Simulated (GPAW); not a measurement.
# Cs2SnBr6 (Fm-3m): G0W0 on several meshes in GPAW

How does the mesh move the gap of Cs2SnBr6 (Fm-3m)?

Method: LDA and many-body steps on it, plane waves, in GPAW 26.7.0.

## 1. The starting structure

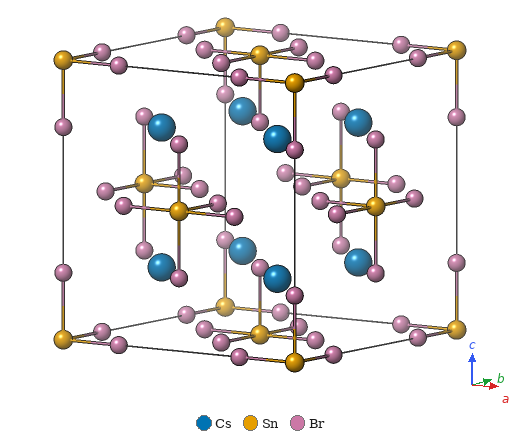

The cell as given, from a free direction (caesium blue, tin orange, bromine pink). This picture shows the conventional cell, with its axes. Some periodic images of atoms are drawn too.

Structure file:

```
Cs Sn Br
1.0
     0.00000    5.49314    5.49314
     5.49314    0.00000    5.49314
     5.49314    5.49314    0.00000
Cs Sn Br
2 1 6
Direct
  0.75000 0.75000 0.75000
  0.25000 0.25000 0.25000
  0.00000 0.00000 0.00000
  0.23935 0.23935 0.76065
  0.76065 0.76065 0.23935
  0.76065 0.23935 0.23935
  0.23935 0.76065 0.23935
  0.23935 0.76065 0.76065
  0.76065 0.23935 0.76065
```

The cell and positions are those that the Materials Project relaxed with its own functionals (PBE, PBE+U or r2SCAN), kept fixed. Spin-orbit coupling is left out unless a step names it.

## 2. Empty states on the mesh, 2×2×2 mesh, 1533 bands

This step: GPAW 26.7.0; DFT, LDA, plane waves, PAW.

The sums over transitions need many empty states on a uniform mesh; this step solves for them.

run.py

```python
import json
import numpy as np
from gpaw.mpi import world
from gpaw import GPAW

calc = GPAW('gs.gpw').fixed_density(kpts={'size': (2, 2, 2), 'gamma': True},
    parallel={'domain': 1, 'band': 1},
    txt='nscf.txt')
calc.diagonalize_full_hamiltonian(nbands=1533)
calc.write('full.gpw', mode='all')
res = {}
kpts = calc.get_ibz_k_points()
res['kpts'] = kpts
res['eigenvalues'] = [calc.get_eigenvalues(kpt=k) for k in range(len(kpts))]
res['n_electrons'] = calc.get_number_of_electrons()

if world.rank == 0:
    with open('result.json', 'w') as f:
        json.dump(res, f, default=lambda x: x.tolist())
```

Command:

```sh
> mpirun -n 3 gpaw python run.py
```

Numbers of over 12 decimals in the logs are rounded to 6 here.

What it wrote:

```text
Diagonalizing LCAO Hamiltonian
Converting LCAO to pw mode
convergence criteria:
- Maximum integral of absolute [eigenst]ate change: 4e-08 eV^2 / valence electron
maximum number of iterations: 100

SCF iterations
|iter     |     time |      energy | eigst |  dens |
|iter:   1|  |             | +0.71 |       |
|iter:   2|  |             | -0.29 |       |
|iter:   3|  |             | -1.19 |       |
[...]
|iter:  32|  |             | -7.23 |       |
|iter:  33|  |             | -7.37 |       |
|iter:  34|  |             | -7.66c|       |
SCF steps: 34
  __  _  _
 | _ |_)|_||  |
 |__||  | ||/\| - 26.7.0

Input parameters:
  mode=PW(ecut=450.000000),
  convergence={'density': 1e-06, 'bands': -3},
  gpts=array([40, 40, 40]),
  kpts=MonkhorstPack(size=(2, 2, 2), gamma=True),
  maxiter=100,
  nbands=47,
  occupations=Occupations(name='fermi-dirac', width=0.001, fixmagmom=False),
  parallel={'domain': 1, 'band': 1},
  xc=XC(name='LDA')
Matrix size: 7239x7239
# Writing to full.gpw (mode='all')
  [... matrices ...]

timing:  # [seconds]
  Total: 247.514  # ━━━━━━━━━━━━━━━━━━━━━━━━━━━━━━━━━━━━━━━━━━━━━━━━━━━━━━━━━
```

Wall time 4.4 min (3 MPI ranks of Intel Xeon 6975P-C (Granite Rapids), shared host); peak memory 11 GiB.

This step gave:

```
gap                                                           : 1.235 eV
k of the valence top                                          : 0, 0, 0
k of the conduction bottom                                    : 0, 0, 0
least direct gap                                              : 1.235 eV
k points computed                                             : 3
lowest point of the top converged band, above the valence top : 152.2152 eV
```

On this mesh the gap is 1.235 eV.

## 3. 2×2×2

Now the one-shot GW correction: screening in the RPA, then the self-energy of the levels asked for.

This step: G0W0 on LDA, plane waves, PAW.

run.py

```python
import json
import numpy as np
from gpaw.mpi import world
from gpaw.response.g0w0 import G0W0

gw = G0W0('full.gpw',
    filename='gw',
    kpts=[0],
    bands=(35, 39),
    ecut=48,
    nbands=250,
    integrate_gamma='WS',
    ppa=True)
gw.calculate()
res = {mode: {k: v for k, v in r.items() if k != 'sigma_eskwn'}
       for mode, r in gw.all_results.items()}

if world.rank == 0:
    with open('result.json', 'w') as f:
        json.dump(res, f, default=lambda x: x.tolist())
```

Command:

```sh
> mpirun -n 4 gpaw python run.py
```

What it wrote:

```text
Using integrator: PointIntegrator
FrequencyGridDescriptor(from 0.000+0.000j to 0.000+27.211j eV, 2 points)
Nonperiodic BCs:  [False False False]
Using integrator: PointIntegrator
FrequencyGridDescriptor(from 0.000+0.000j to 0.000+27.211j eV, 2 points)
Nonperiodic BCs:  [False False False]
  ___  _ _ _
 |   || | | |
 | | || | | |
 |__ ||_____|
 |___|

BZ k-points: Symmetries present (total): 48

  [... matrices ...]
8 k-points: 2 x 2 x 2 Monkhorst-Pack grid + [1/4,1/4,1/4]
3 k-points in the irreducible part of the Brillouin zone
       k-points in crystal coordinates                weights
   0:     0.00000000    0.00000000    0.00000000          1/8
   1:     0.50000000    0.50000000    0.00000000          3/8
   2:     0.50000000    0.50000000    0.50000000          4/8

Distributing spins, k-points and bands (1 x 1 x 4) over 4 processes
Number of blocks: 1

Quasi particle states:
k-points (IBZ indices): [0]
Band range: (35, 39)
  [... matrices ...]
Computational parameters:
Plane wave cut-off: 48 eV
Number of bands: 250
Coulomb cutoff: None
Broadening: 0.1 eV

fxc modes: GW
Kernel: RPA
Using Godby-Needs plasmon-pole approximation:
  Fitting energy: i*E0, E0 = 1.000 Hartree
Summing all q:

Calculating screened Coulomb potential
No Coulomb truncation
FrequencyGridDescriptor(from 0.000+0.000j to 0.000+27.211j eV, 2 points)
Removing empty qpoint cache files...

Calculating chi0 body with:
    Ground state adapter containing:
    Number of spins: 1
    Number of kpoints: 8
    Number of irreducible kpoints: 3
    Number of completely occupied states: 37
    Number of partially occupied states: 37
    Occupied states memory: 36.1328125 M / cpu

    Linear response parametrization:
    q_c: [0.0, 0.0, 0.0]
    Number of frequency points: 2
    Planewave cutoff: 48.0
    Number of bands: 250
    Number of planewaves: 259
    Broadening (eta): 1e-06
    comm.size: 4
    kncomm.size: 4
    blockcomm.size: 1

    Memory estimate of potentially large arrays:
        chi0_wGG: 2.047150 M / cpu
Integrating chi0 body.

Symmetries of q_c:
    Direct symmetries (Uq -> q): 48
    Indirect symmetries (TUq -> q): 0
In total 48 allowed symmetries.

  [... matrices ...]
3 groups of equivalent kpoints. 62.5% reduction.

Integral kind: response function
Integrating chi0 head and wings.

Symmetries of q_c:
    Direct symmetries (Uq -> q): 48
    Indirect symmetries (TUq -> q): 0
In total 48 allowed symmetries.

  [... matrices ...]
3 groups of equivalent kpoints. 62.5% reduction.

Integral kind: response function wings

Calculating chi0 body with:
    Ground state adapter containing:
    Number of spins: 1
    Number of kpoints: 8
    Number of irreducible kpoints: 3
    Number of completely occupied states: 37
    Number of partially occupied states: 37
    Occupied states memory: 36.1328125 M / cpu

    Linear response parametrization:
[... the further q-points ...]

Results:
f:      Occupation numbers
eps:     KS-eigenvalues [eV]
vxc:     KS vxc [eV]
exx:     Exact exchange [eV]
sigma:   Self-energies [eV]
dsigma:  Self-energy derivatives
Z:       Renormalization factors
qp:      QP-energies [eV]

k-point 0 (0): (0.000, 0.000, 0.000)                GW
band       f     eps     vxc     exx   sigma  dsigma       Z      qp
                                                                   GW
  35   1.000   1.101 -16.461 -20.022   2.707  -0.239   0.807   0.411
  36   1.000   1.101 -16.461 -20.022   2.707  -0.239   0.807   0.411
  37   0.000   2.336 -14.916 -11.221  -1.937  -0.210   0.826   3.788
  38   0.000   5.789  -9.077  -4.639  -3.182  -0.171   0.854   6.862
```

The job ended after 47 s (4 MPI ranks; peak memory 3.9 GiB; 3.1 min of CPU time).

Numbers from this step:

```yaml
g0w0_gap_on_the_points_computed: 3.377 eV
least_direct_g0w0_gap_on_the_computed_points: 3.377 eV
z_at_the_valence_top: 0.8070
z_at_the_conduction_bottom: 0.8264
starting_gap_on_the_mesh: 1.235 eV
k_of_the_valence_top: 0, 0, 0
k_of_the_conduction_bottom: 0, 0, 0
```

The gap on the mesh goes from 1.24 eV to 3.38 eV, a correction of +2.14 eV.

## 4. Empty states on the mesh, 4×4×4 mesh, 260 bands

This step: DFT, LDA, plane waves, PAW.

run.py

```python
import json
import numpy as np
from gpaw.mpi import world
from gpaw import GPAW

calc = GPAW('gs.gpw').fixed_density(kpts={'size': (4, 4, 4), 'gamma': True},
    nbands=303,
    convergence={'bands': 260},
    txt='nscf.txt')
calc.write('full.gpw', mode='all')
res = {}
kpts = calc.get_ibz_k_points()
res['kpts'] = kpts
res['eigenvalues'] = [calc.get_eigenvalues(kpt=k) for k in range(len(kpts))]
res['n_electrons'] = calc.get_number_of_electrons()

if world.rank == 0:
    with open('result.json', 'w') as f:
        json.dump(res, f, default=lambda x: x.tolist())
```

Command:

```sh
> mpirun -n 4 gpaw python run.py
```

What it wrote:

```text
Diagonalizing LCAO Hamiltonian
Converting LCAO to pw mode
convergence criteria:
- Maximum integral of absolute [eigenst]ate change: 4e-08 eV^2 / valence electron
maximum number of iterations: 100

SCF iterations
|iter     |     time |      energy | eigst |  dens |
|iter:   1|  |             | +3.92 |       |
|iter:   2|  |             | +2.72 |       |
|iter:   3|  |             | +1.65 |       |
[...]
|iter:  13|  |             | -6.48 |       |
|iter:  14|  |             | -7.03 |       |
|iter:  15|  |             | -7.41c|       |
SCF steps: 15
  __  _  _
 | _ |_)|_||  |
 |__||  | ||/\| - 26.7.0

Input parameters:
  mode=PW(ecut=450.000000),
  convergence={'bands': 260},
  gpts=array([40, 40, 40]),
  kpts=MonkhorstPack(size=(4, 4, 4), gamma=True),
  maxiter=100,
  nbands=303,
  occupations=Occupations(name='fermi-dirac', width=0.001, fixmagmom=False),
  parallel={},
  xc=XC(name='LDA')
# Writing to full.gpw (mode='all')
  [... matrices ...]

timing:  # [seconds]
  Total: 0.204  # ━━━━━━━━━━━━━━━━━━━━━━━━━━━━━━━━━━━━━━━━━━━━━━━━━━━━━━━━━━━
```

It took 2.2 min on 4 MPI ranks; peak memory 1.8 GiB; 8.8 min of CPU time.

This step gave:

```yaml
gap: 1.235 eV
k_of_the_valence_top: 0, 0, 0
k_of_the_conduction_bottom: 0, 0, 0
least_direct_gap: 1.235 eV
k_points_computed: 8
lowest_point_of_the_top_converged_band_above_the_valence_top: 40.92 eV
```

On this mesh the gap is 1.235 eV.

## 5. 4×4×4

This step: G0W0 on LDA, plane waves, PAW.

run.py

```python
import json
import numpy as np
from gpaw.mpi import world
from gpaw.response.g0w0 import G0W0

gw = G0W0('full.gpw',
    filename='gw',
    kpts=[0],
    bands=(35, 39),
    ecut=48,
    nbands=250,
    integrate_gamma='WS',
    ppa=True)
gw.calculate()
res = {mode: {k: v for k, v in r.items() if k != 'sigma_eskwn'}
       for mode, r in gw.all_results.items()}

if world.rank == 0:
    with open('result.json', 'w') as f:
        json.dump(res, f, default=lambda x: x.tolist())
```

Command:

```sh
> mpirun -n 4 gpaw python run.py
```

What it wrote:

```text
Using integrator: PointIntegrator
FrequencyGridDescriptor(from 0.000+0.000j to 0.000+27.211j eV, 2 points)
Nonperiodic BCs:  [False False False]
Using integrator: PointIntegrator
FrequencyGridDescriptor(from 0.000+0.000j to 0.000+27.211j eV, 2 points)
Nonperiodic BCs:  [False False False]
  ___  _ _ _
 |   || | | |
 | | || | | |
 |__ ||_____|
 |___|

BZ k-points: Symmetries present (total): 48

  [... matrices ...]
64 k-points: 4 x 4 x 4 Monkhorst-Pack grid + [1/8,1/8,1/8]
8 k-points in the irreducible part of the Brillouin zone
       k-points in crystal coordinates                weights
   0:     0.00000000    0.00000000    0.00000000          1/64
   1:     0.25000000    0.25000000    0.00000000          6/64
   2:     0.25000000    0.25000000    0.25000000          8/64
[...]
6:     0.50000000    0.50000000    0.25000000         24/64
   7:     0.50000000    0.50000000    0.50000000          4/64

Distributing spins, k-points and bands (1 x 1 x 4) over 4 processes
Number of blocks: 1

Quasi particle states:
k-points (IBZ indices): [0]
Band range: (35, 39)
  [... matrices ...]
Computational parameters:
Plane wave cut-off: 48 eV
Number of bands: 250
Coulomb cutoff: None
Broadening: 0.1 eV

fxc modes: GW
Kernel: RPA
Using Godby-Needs plasmon-pole approximation:
  Fitting energy: i*E0, E0 = 1.000 Hartree
Summing all q:

Calculating screened Coulomb potential
No Coulomb truncation
FrequencyGridDescriptor(from 0.000+0.000j to 0.000+27.211j eV, 2 points)
Removing empty qpoint cache files...

Calculating chi0 body with:
    Ground state adapter containing:
    Number of spins: 1
    Number of kpoints: 64
    Number of irreducible kpoints: 8
    Number of completely occupied states: 37
    Number of partially occupied states: 37
    Occupied states memory: 36.1328125 M / cpu

    Linear response parametrization:
    q_c: [0.0, 0.0, 0.0]
    Number of frequency points: 2
    Planewave cutoff: 48.0
    Number of bands: 250
    Number of planewaves: 259
    Broadening (eta): 1e-06
    comm.size: 4
    kncomm.size: 4
    blockcomm.size: 1

    Memory estimate of potentially large arrays:
        chi0_wGG: 2.047150 M / cpu
Integrating chi0 body.

Symmetries of q_c:
    Direct symmetries (Uq -> q): 48
    Indirect symmetries (TUq -> q): 0
In total 48 allowed symmetries.

  [... matrices ...]
8 groups of equivalent kpoints. 87.5% reduction.

Integral kind: response function
Integrating chi0 head and wings.

Symmetries of q_c:
    Direct symmetries (Uq -> q): 48
    Indirect symmetries (TUq -> q): 0
In total 48 allowed symmetries.

  [... matrices ...]
8 groups of equivalent kpoints. 87.5% reduction.

Integral kind: response function wings

Calculating chi0 body with:
    Ground state adapter containing:
    Number of spins: 1
    Number of kpoints: 64
    Number of irreducible kpoints: 8
    Number of completely occupied states: 37
    Number of partially occupied states: 37
    Occupied states memory: 36.1328125 M / cpu

    Linear response parametrization:
[... the further q-points ...]

Results:
f:      Occupation numbers
eps:     KS-eigenvalues [eV]
vxc:     KS vxc [eV]
exx:     Exact exchange [eV]
sigma:   Self-energies [eV]
dsigma:  Self-energy derivatives
Z:       Renormalization factors
qp:      QP-energies [eV]

k-point 0 (0): (0.000, 0.000, 0.000)                GW
band       f     eps     vxc     exx   sigma  dsigma       Z      qp
                                                                   GW
  35   1.000   1.101 -16.461 -19.982   2.662  -0.238   0.808   0.407
  36   1.000   1.101 -16.461 -19.982   2.662  -0.238   0.808   0.407
  37   0.000   2.336 -14.916 -11.350  -1.819  -0.209   0.827   3.781
  38   0.000   5.789  -9.077  -4.668  -3.127  -0.169   0.856   6.885
```

It took 6.7 min on 4 MPI ranks; peak memory 4.5 GiB.

This step gave:

```yaml
g0w0_gap_on_the_points_computed: 3.375 eV
least_direct_g0w0_gap_on_the_computed_points: 3.375 eV
z_at_the_valence_top: 0.8077
z_at_the_conduction_bottom: 0.8272
starting_gap_on_the_mesh: 1.235 eV
k_of_the_valence_top: 0, 0, 0
k_of_the_conduction_bottom: 0, 0, 0
```

Against G0W0 in GPAW (2×2×2 mesh, 250 bands, screening to 48 eV, Godby-Needs plasmon pole), the gap moves by −0.002 eV.

## 6. Side by side

Times are wall times on 4 MPI ranks of Intel Xeon 6975P-C (Granite Rapids), shared host, good to a factor of about two.

```
  run   mesh  bands  screening cutoff (eV)  DFT gap (eV)  gap on the mesh (eV)  direct (eV)     time
2×2×2  2×2×2    250                     48         1.235                 3.377        3.377     47 s
4×4×4  4×4×4    250                     48         1.235                 3.375        3.375  6.7 min
```

## 7. Summary of results

| Item | Value |
| --- | --- |
| 2×2×2 | 3.377 eV |
| 4×4×4 | 3.375 eV |
| known limits | not at the basis limit; no spin-orbit coupling; coarse k mesh |

What this shows: 4×4×4: −0.002 eV against 2×2×2. Bands and cutoff are finite, so the gap is not at the basis limit. The miss can reach some tenths of an eV and take either sign; the mesh is an error of its own. These stock PAW sets were not made for GW; the filled d or f shell of Br lies in the frozen core, which bears on start and correction. In the G0W0 runs levels were corrected at 1 k point alone, so a gap called «on the mesh» is the least over those, and an edge elsewhere would be missed. The 2×2×2 mesh is coarse for this cell, which bears on the long-range parts of exchange and screening. The many-body steps are scalar-relativistic: spin-orbit coupling is not in them.

[Paths, hosts, dates, memory and timing lines, banners, echoed tables and standing remarks are left out of the program output.]

[Logs are printed without paths, hosts, clocks, repeated set-up lines and the standing remarks that a program may print on its own settings, such as how far it seeks lower states.]

[Runs of the session that timed out or met a known fault of the program may be left out.]

[Hosts, paths, dates, database ids (printed as entryN), source tags and the programs' standing remarks are cut or masked in the printed files.]
